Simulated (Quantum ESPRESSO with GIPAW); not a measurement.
# Reading a static ¹³C powder pattern: C₃H₄O₄

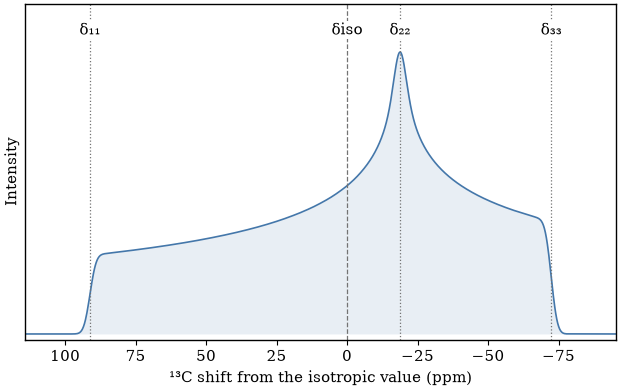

C₃H₄O₄ (space group P1̄, No. 2). The magnetic shielding tensors come from a GIPAW calculation (PBE, Quantum ESPRESSO), with the atoms as given. The plot shows what one of the C sites, C(2), would give in a powder that doesn't spin, from the shielding tensor alone; couplings to other nuclei are left out, and 4.1 ppm of broadening is added. No reference line is used, so all values count from the isotropic shift.

C(2) has two O and one C at 1.23 to 1.51 Å. The pattern's two ends give δ₁₁ = 91.2 ppm and δ₃₃ = −72.4 ppm, its peak δ₂₂ = −18.8 ppm. The span is 163.6 ppm. Fast spinning at the magic angle would gather all this into one line at zero, the mean of the three. The most shielded direction (δ₃₃) stands at right angles to the plane of the three O and C neighbours.

Wall times in the study that this comes from, which may hold more runs than are used here (PBE, H4C3O4, 22 atoms, k-mesh 3×3×2, cutoff 55 Ry), all on 4 MPI ranks of Arm Neoverse V2, shared host:

| program | run | wall time |
| --- | --- | --- |
| Quantum ESPRESSO's pw.x | SCF | 1.8 min |
| Quantum ESPRESSO's gipaw.x | NMR shieldings | 13 min |

Each time is that of one step. Some steps read the files of earlier runs, which need not all be listed here.

[This study's Quantum ESPRESSO runs used a patched development version (8.0dev).]
